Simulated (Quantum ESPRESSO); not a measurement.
# Carriers in GaN (6H polytype, cell built by hand)

How do electrons and holes move in GaN (6H polytype, cell built by hand)? Find the band edges, their curvature and the transport coefficients against doping.

Method: DFT PBEsol, scalar-relativistic, plane waves, GBRV ultrasoft pseudopotentials, in Quantum ESPRESSO 7.5.

**What experiment says.**

“Vacancy defect in bulk and at (10overline10) surface of GaN: A combined first-principles theoretical and experimental analysis” (2017, arxiv:1710.05670) quotes from earlier work for GaN, wurtzite (bulk w-GaN, literature): lattice constant a (a, Expt. column of Table I) 3.189 Å.

For GaN, wurtzite (quoted literature value, sample not specified), “Momentum selectivity and anisotropy effects in the nitrogen K-edge resonant inelastic X-ray scattering from GaN” (2004, arxiv:cond-mat/0412304) quotes earlier work: band gap (experimental optical band gap (direct, Gamma)) 3.4 eV [Rounded literature optical gap quoted in passing for comparison with the calculation …].

“Temperature dependent photon emission spectra of free excitons in phonon field of GaN” (2005, arxiv:cond-mat/0501724) quotes from earlier work for GaN, wurtzite (literature value used as model input): effective mass (electron effective mass, quoted measured value) 0.2 m0 [literature value quoted in passing as well measured; method, direction and temperature …].

### 1. The structure

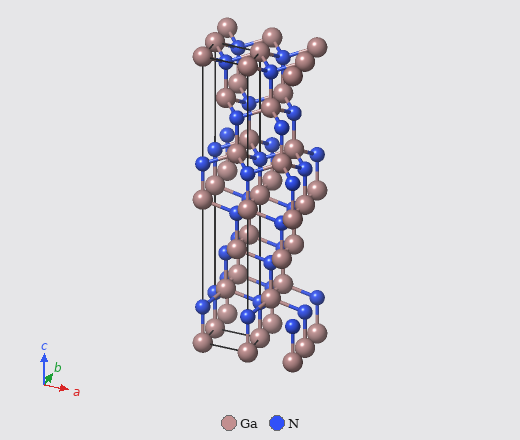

The cell as given, slightly off an axis (gallium pink, nitrogen blue). 2×2×1 cells are drawn. Bonds to atoms that aren't drawn are left out. Some periodic images of atoms are drawn too.

Structure file:

```cif
data_structure
_symmetry_space_group_name_H-M 'P 1'
_symmetry_Int_Tables_number 1
_cell_length_a 3.1890
_cell_length_b 3.1890
_cell_length_c 15.6228
_cell_angle_alpha 90.000
_cell_angle_beta 90.000
_cell_angle_gamma 120.000
_cell_volume 137.59
loop_
_atom_site_label
_atom_site_type_symbol
_atom_site_fract_x
_atom_site_fract_y
_atom_site_fract_z
_atom_site_occupancy
Ga1 Ga 0.00000 0.00000 0.00000 1
Ga2 Ga 0.33333 0.66667 0.16667 1
Ga3 Ga 0.66667 0.33333 0.33333 1
Ga4 Ga 0.00000 0.00000 0.50000 1
Ga5 Ga 0.66667 0.33333 0.66667 1
Ga6 Ga 0.33333 0.66667 0.83333 1
N7 N 0.00000 0.00000 0.12500 1
N8 N 0.33333 0.66667 0.29167 1
N9 N 0.66667 0.33333 0.45833 1
N10 N 0.00000 0.00000 0.62500 1
N11 N 0.66667 0.33333 0.79167 1
N12 N 0.33333 0.66667 0.95833 1
```

### 2. A first look on a coarse mesh

A cheap first run: it tells metal from semiconductor and sets the mesh and the occupations of what follows.

probe.in

```
&CONTROL
  calculation = 'scf'
  prefix      = 'x'
  outdir      = './tmp'
  pseudo_dir  = './pseudo'
  tprnfor     = .true.
  tstress     = .true.
  verbosity   = 'high'
/
&SYSTEM
  ibrav       = 0
  nat         = 12
  ntyp        = 2
  ecutwfc     = 45.0
  ecutrho     = 270.0
  occupations = 'smearing'
  smearing    = 'gaussian'
  degauss     = 0.01
/
&ELECTRONS
  conv_thr         = 1.0d-07
  mixing_beta      = 0.7
  electron_maxstep = 100
/
ATOMIC_SPECIES
 Ga     69.7230  Ga.upf
 N      14.0070  N.upf
CELL_PARAMETERS angstrom
     3.189000000    0.000000000    0.000000000
    -1.594500000    2.761755000    0.000000000
     0.000000000    0.000000000   15.622846000
ATOMIC_POSITIONS crystal
 Ga     0.000000000   0.000000000   0.000000000
 Ga     0.333333000   0.666667000   0.166667000
 Ga     0.666667000   0.333333000   0.333333000
 Ga     0.000000000   0.000000000   0.500000000
 Ga     0.666667000   0.333333000   0.666667000
 Ga     0.333333000   0.666667000   0.833333000
 N      0.000000000   0.000000000   0.125000000
 N      0.333333000   0.666667000   0.291667000
 N      0.666667000   0.333333000   0.458333000
 N      0.000000000   0.000000000   0.625000000
 N      0.666667000   0.333333000   0.791667000
 N      0.333333000   0.666667000   0.958333000
K_POINTS automatic
 6 6 2 0 0 0
```

Command:

```
$ OMP_NUM_THREADS=1 mpirun -n 4 pw.x -nk 4 -in probe.in > probe.out
```

The program printed:

```text
Program PWSCF v.7.5

     This program is part of the open-source Quantum ESPRESSO suite
     for quantum simulation of materials; please cite
         "P. Giannozzi et al., J. Phys.:Condens. Matter 21 395502 (2009);
         "P. Giannozzi et al., J. Phys.:Condens. Matter 29 465901 (2017);
         "P. Giannozzi et al., J. Chem. Phys. 152 154105 (2020);
     in publications or presentations arising from this work. More details at

     Message from routine setup:
     using ibrav=0 with symmetry is DISCOURAGED, use correct ibrav instead

     G-vector sticks info
     --------------------
     sticks:   dense  smooth     PW     G-vecs:    dense   smooth      PW
     Sum         673     451    139                69707    37837    6351

     Using Slab Decomposition

     bravais-lattice index     =            0
     lattice parameter (alat)  =       6.0263  a.u.
     unit-cell volume          =     928.5310 (a.u.)^3
     number of atoms/cell      =           12
     number of atomic types    =            2
     number of electrons       =       144.00
     number of Kohn-Sham states=           86
     kinetic-energy cutoff     =      45.0000  Ry
     charge density cutoff     =     270.0000  Ry
     scf convergence threshold =      1.0E-07
     mixing beta               =       0.7000
     number of iterations used =            8  plain     mixing
     Exchange-correlation= SLA  PW   PSX  PSC
                           (   1   4  10   8   0   0   0)

     celldm(1)=   6.026337  celldm(2)=   0.000000  celldm(3)=   0.000000
     celldm(4)=   0.000000  celldm(5)=   0.000000  celldm(6)=   0.000000

     crystal axes: (cart. coord. in units of alat)
               a(1) = (   1.000000   0.000000   0.000000 )
               a(2) = (  -0.500000   0.866025   0.000000 )
               a(3) = (   0.000000   0.000000   4.898980 )

     reciprocal axes: (cart. coord. in units 2 pi/alat)
               b(1) = (  1.000000  0.577350 -0.000000 )
               b(2) = (  0.000000  1.154701  0.000000 )
               b(3) = (  0.000000 -0.000000  0.204124 )

     PseudoPot. # 1 for Ga read from file:
     ./pseudo/Ga.upf
     Pseudo is Ultrasoft + core correction, Zval = 19.0
     Using radial grid of  871 points,  6 beta functions with:
                l(1) =   0
                l(2) =   0
                l(3) =   1
                l(4) =   1
                l(5) =   2
                l(6) =   2
     Q(r) pseudized with  8 coefficients,  rinner =    1.250   1.250   1.250
                                                       1.250   1.250

     PseudoPot. # 2 for N  read from file:
     ./pseudo/N.upf
     Pseudo is Ultrasoft + core correction, Zval =  5.0
     Using radial grid of  729 points,  4 beta functions with:
                l(1) =   0
                l(2) =   0
                l(3) =   1
                l(4) =   1
     Q(r) pseudized with  8 coefficients,  rinner =    0.900   0.900   0.900

     atomic species   valence    mass     pseudopotential
     Ga               19.00    69.72300     Ga( 1.00)
     N                 5.00    14.00700     N ( 1.00)

     12 Sym. Ops. (no inversion) found ( 6 have fractional translation)

                                    s                        frac. trans.

      isym =  1     identity

 cryst.   s( 1) = (     1          0          0      )
                  (     0          1          0      )
                  (     0          0          1      )

 cart.    s( 1) = (  1.0000000  0.0000000  0.0000000 )
                  (  0.0000000  1.0000000  0.0000000 )
                  (  0.0000000  0.0000000  1.0000000 )

      isym =  2     180 deg rotation - cart. axis [0,0,1]

 cryst.   s( 2) = (    -1          0          0      )    f =(  0.0000000 )
                  (     0         -1          0      )       (  0.0000000 )
                  (     0          0          1      )       ( -0.5000000 )

 cart.    s( 2) = ( -1.0000000  0.0000000  0.0000000 )    f =(  0.0000000 )
                  (  0.0000000 -1.0000000  0.0000000 )       (  0.0000000 )
                  (  0.0000000  0.0000000  1.0000000 )       ( -2.4494898 )

      isym =  3      60 deg rotation - cryst. axis [0,0,1]

 cryst.   s( 3) = (     1          1          0      )    f =(  0.0000000 )
                  (    -1          0          0      )       (  0.0000000 )
                  (     0          0          1      )       ( -0.5000000 )

 cart.    s( 3) = (  0.5000000 -0.8660254  0.0000000 )    f =(  0.0000000 )
                  (  0.8660254  0.5000000  0.0000000 )       (  0.0000000 )
                  (  0.0000000  0.0000000  1.0000000 )       ( -2.4494898 )

      isym =  4      60 deg rotation - cryst. axis [0,0,-1]

 cryst.   s( 4) = (     0         -1          0      )    f =(  0.0000000 )
                  (     1          1          0      )       (  0.0000000 )
                  (     0          0          1      )       ( -0.5000000 )

 cart.    s( 4) = (  0.5000000  0.8660254  0.0000000 )    f =(  0.0000000 )
                  ( -0.8660254  0.5000000  0.0000000 )       (  0.0000000 )
                  (  0.0000000  0.0000000  1.0000000 )       ( -2.4494898 )

      isym =  5     120 deg rotation - cryst. axis [0,0,1]

 cryst.   s( 5) = (     0          1          0      )
                  (    -1         -1          0      )
                  (     0          0          1      )

 cart.    s( 5) = ( -0.5000000 -0.8660254  0.0000000 )
                  (  0.8660254 -0.5000000  0.0000000 )
                  (  0.0000000  0.0000000  1.0000000 )

      isym =  6     120 deg rotation - cryst. axis [0,0,-1]

 cryst.   s( 6) = (    -1         -1          0      )
                  (     1          0          0      )
                  (     0          0          1      )

 cart.    s( 6) = ( -0.5000000  0.8660254  0.0000000 )
                  ( -0.8660254 -0.5000000  0.0000000 )
                  (  0.0000000  0.0000000  1.0000000 )

      isym =  7     inv. 180 deg rotation - cart. axis [0,1,0]

 cryst.   s( 7) = (     1          0          0      )    f =(  0.0000000 )
                  (    -1         -1          0      )       (  0.0000000 )
                  (     0          0          1      )       ( -0.5000000 )

 cart.    s( 7) = (  1.0000000  0.0000000  0.0000000 )    f =(  0.0000000 )
                  (  0.0000000 -1.0000000  0.0000000 )       (  0.0000000 )
                  (  0.0000000  0.0000000  1.0000000 )       ( -2.4494898 )

      isym =  8     inv. 180 deg rotation - cart. axis [1,0,0]

 cryst.   s( 8) = (    -1          0          0      )
[...]
k = 0.0000-0.5774 0.0000 (  4746 PWs)   bands (ev):

[...]
17.7242  18.4105  18.9769  19.4704  19.7673  20.5264

     occupation numbers
[...]
0.0000   0.0000   0.0000   0.0000   0.0000   0.0000

          k = 0.0000-0.5774-0.1021 (  4708 PWs)   bands (ev):

[...]
17.9433  17.9433  19.2338  19.2338  20.0664  20.0664

     occupation numbers
[...]
0.0000   0.0000   0.0000   0.0000   0.0000   0.0000

          k = 0.1667 0.2887 0.0000 (  4723 PWs)   bands (ev):

[...]
occupation numbers
[...]
k = 0.1667 0.2887-0.1021 (  4744 PWs)   bands (ev):

[...]
occupation numbers
[...]
k = 0.1667 0.4811 0.0000 (  4711 PWs)   bands (ev):

[...]
occupation numbers
[...]
k = 0.1667 0.4811-0.1021 (  4712 PWs)   bands (ev):

[...]
occupation numbers
[...]
0.0000   0.0000   0.0000   0.0000   0.0000   0.0000

          k = 0.3333 0.5774 0.0000 (  4716 PWs)   bands (ev):

[...]
18.1096  18.4251  18.4987  18.4987  19.8331  19.8331

     occupation numbers
[...]
0.0000   0.0000   0.0000   0.0000   0.0000   0.0000

          k = 0.3333 0.5774-0.1021 (  4740 PWs)   bands (ev):

[...]
18.3188  18.3188  18.3972  18.3972  19.8478  19.8478

     occupation numbers
[...]
1.0000   1.0000   1.0000   1.0000   1.0000   1.0000   1.0000   1.0000
     1.0000   1.0000   1.0000   1.0000   1.0000   1.0000   1.0000   1.0000
     1.0000   1.0000   1.0000   1.0000   1.0000   1.0000   1.0000   1.0000
     1.0000   1.0000   1.0000   1.0000   1.0000   1.0000   1.0000   1.0000
     1.0000   1.0000   1.0000   1.0000   1.0000   1.0000   1.0000   1.0000
     1.0000   1.0000   1.0000   1.0000   1.0000   1.0000   1.0000   1.0000
     1.0000   1.0000   1.0000   1.0000   1.0000   1.0000   1.0000   1.0000
     0.0000   0.0000   0.0000   0.0000   0.0000   0.0000   0.0000   0.0000
     0.0000   0.0000   0.0000   0.0000   0.0000   0.0000

     the Fermi energy is    11.4423 ev

!    total energy              =   -2611.01459163 Ry
     estimated scf accuracy    <       0.00000004 Ry
     smearing contrib. (-TS)   =      -0.00000000 Ry
     internal energy E=F+TS    =   -2611.01459163 Ry

     The total energy is F=E-TS. E is the sum of the following terms:
     one-electron contribution =   -2024.99567908 Ry
     hartree contribution      =    1087.60529760 Ry
     xc contribution           =    -320.77664169 Ry
     ewald contribution        =   -1352.84756846 Ry

     convergence has been achieved in  11 iterations

     Forces acting on atoms (cartesian axes, Ry/au):

     atom    1 type  1   force =     0.00000000   -0.00000000    0.00053827
     atom    2 type  1   force =     0.00000000    0.00000000   -0.00208377
     atom    3 type  1   force =    -0.00000000   -0.00000000   -0.00152516
     atom    4 type  1   force =     0.00000000    0.00000000    0.00053827
     atom    5 type  1   force =     0.00000000    0.00000000   -0.00208377
     atom    6 type  1   force =    -0.00000000   -0.00000000   -0.00152516
     atom    7 type  2   force =    -0.00000000    0.00000000    0.00152783
     atom    8 type  2   force =     0.00000000   -0.00000000    0.00113869
     atom    9 type  2   force =    -0.00000000   -0.00000000    0.00040414
     atom   10 type  2   force =     0.00000000    0.00000000    0.00152783
     atom   11 type  2   force =     0.00000000    0.00000000    0.00113869
     atom   12 type  2   force =     0.00000000    0.00000000    0.00040414
     The non-local contrib.  to forces
     atom    1 type  1   force =     0.00000000   -0.00000000   -0.01200103
     atom    2 type  1   force =     0.00000000   -0.00000000   -0.00241643
     atom    3 type  1   force =     0.00000000    0.00000000    0.01011302
     atom    4 type  1   force =     0.00000000    0.00000000   -0.01200103
[...]
The ionic contribution  to forces
[...]
The local contribution  to forces
[...]
The core correction contribution to forces
[...]
The Hubbard contrib.    to forces
[...]
The SCF correction term to forces
[...]
atom    5 type  1   force =     0.00000001   -0.00000000    0.00047404
     atom    6 type  1   force =    -0.00000001    0.00000001   -0.00064166
     atom    7 type  2   force =     0.00000000   -0.00000000    0.00017826
     atom    8 type  2   force =    -0.00000000    0.00000000   -0.00009583
     atom    9 type  2   force =     0.00000000   -0.00000000   -0.00008674
     atom   10 type  2   force =    -0.00000000    0.00000000    0.00017826
     atom   11 type  2   force =     0.00000000   -0.00000000   -0.00009583
     atom   12 type  2   force =    -0.00000000    0.00000000   -0.00008674

     Total force =     0.004637     Total SCF correction =     0.001176
     SCF correction compared to forces is large: reduce conv_thr to get better values

     Computing stress (Cartesian axis) and pressure

          total   stress  (Ry/bohr**3)                   (kbar)     P=      -18.74
  -0.00012637  -0.00000000  -0.00000000          -18.59       -0.00       -0.00
  -0.00000000  -0.00012637  -0.00000000           -0.00      -18.59       -0.00
   0.00000000   0.00000000  -0.00012954            0.00        0.00      -19.06

     kinetic stress (kbar)  21360.43      0.00     -0.00
                                0.00  21360.43      0.00
                                0.00      0.00  21354.90

     local   stress (kbar)  -2449.05      0.00      0.00
                                0.00  -2449.05      0.00
                                0.00      0.00  -3555.80

     nonloc. stress (kbar)   9830.86      0.00      0.00
                                0.00   9830.86      0.00
                                0.00      0.00   9829.85

     hartree stress (kbar)  57271.36      0.00     -0.00
                                0.00  57271.36     -0.00
                               -0.00     -0.00  57764.14

     exc-cor stress (kbar)  -6632.55      0.00     -0.00
                                0.00  -6632.55      0.00
                               -0.00      0.00  -6632.36

     corecor stress (kbar)  -7750.18      0.00      0.00
                                0.00  -7750.18      0.00
                                0.00      0.00  -7750.09

     ewald   stress (kbar) -71649.45     -0.00     -0.00
                               -0.00 -71649.45     -0.00
                               -0.00     -0.00 -71029.69

     hubbard stress (kbar)      0.00      0.00      0.00
                                0.00      0.00      0.00
                                0.00      0.00      0.00

     DFT-D   stress (kbar)      0.00      0.00      0.00
[...]
XDM     stress (kbar)      0.00      0.00      0.00
[...]
dft-nl  stress (kbar)      0.00      0.00      0.00
                                0.00      0.00      0.00
                                0.00      0.00      0.00

     TS-vdW  stress (kbar)      0.00      0.00      0.00
                                0.00      0.00      0.00
                                0.00      0.00      0.00

     MDB     stress (kbar)      0.00      0.00      0.00
                                0.00      0.00      0.00
                                0.00      0.00      0.00

     3D-RISM stress (kbar)      0.00      0.00      0.00
                                0.00      0.00      0.00
                                0.00      0.00      0.00

     Writing all to output data dir ./tmp/x.save/ :
     XML data file, charge density, pseudopotentials, collected wavefunctions

   JOB DONE.
```

It took 48 s on 4 MPI ranks of Arm Neoverse V1, shared host; peak memory 0.18 GiB; 3.2 min of CPU time.

A gap read on the k-mesh alone can miss the band edges.

This step gave:

| Quantity | Value |
| --- | --- |
| free energy | -35524.6633 eV |
| energy per atom | -2960.3886 eV |
| volume per atom | 11.47 Å³ |
| pressure | -1.875 GPa |
| gap on the ground-state mesh | 1.718 eV |

Force by atom:

| atom | x (eV/Å) | y (eV/Å) | z (eV/Å) | size |
| --- | --- | --- | --- | --- |
| Ga1 | 0.0000 | 0.0000 | 0.0138 | 0.0138 |
| Ga2 | 0.0000 | 0.0000 | -0.0536 | 0.0536 |
| Ga3 | 0.0000 | 0.0000 | -0.0392 | 0.0392 |
| Ga4 | 0.0000 | 0.0000 | 0.0138 | 0.0138 |
| Ga5 | 0.0000 | 0.0000 | -0.0536 | 0.0536 |
| Ga6 | 0.0000 | 0.0000 | -0.0392 | 0.0392 |
| N7 | 0.0000 | 0.0000 | 0.0393 | 0.0393 |
| N8 | 0.0000 | 0.0000 | 0.0293 | 0.0293 |
| N9 | 0.0000 | 0.0000 | 0.0104 | 0.0104 |
| N10 | 0.0000 | 0.0000 | 0.0393 | 0.0393 |
| N11 | 0.0000 | 0.0000 | 0.0293 | 0.0293 |
| N12 | 0.0000 | 0.0000 | 0.0104 | 0.0104 |

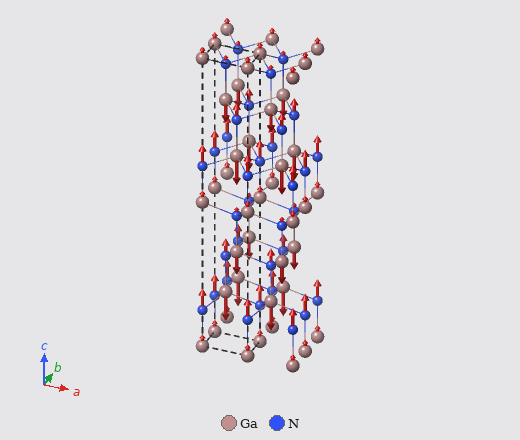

Force as arrows, the longest 0.0536 eV/Å. Bonds to atoms that aren't drawn are left out. 2×2×1 cells are drawn. Some periodic images of atoms are drawn too.

The cell starts stretched (-1.9 GPa), and the mesh shows a gap of 1.72 eV.

(Part 1 of 7 ends here.)

[Launcher and loader lines and one remark on files are left out of these logs.]

[Logs are printed without paths, hosts, clocks, repeated set-up lines and the standing remarks that a program may print on its own settings, such as how far it seeks lower states.]

[Hosts, paths, dates, database ids (printed as entryN), source tags and the programs' standing remarks are cut or masked in the printed files.]
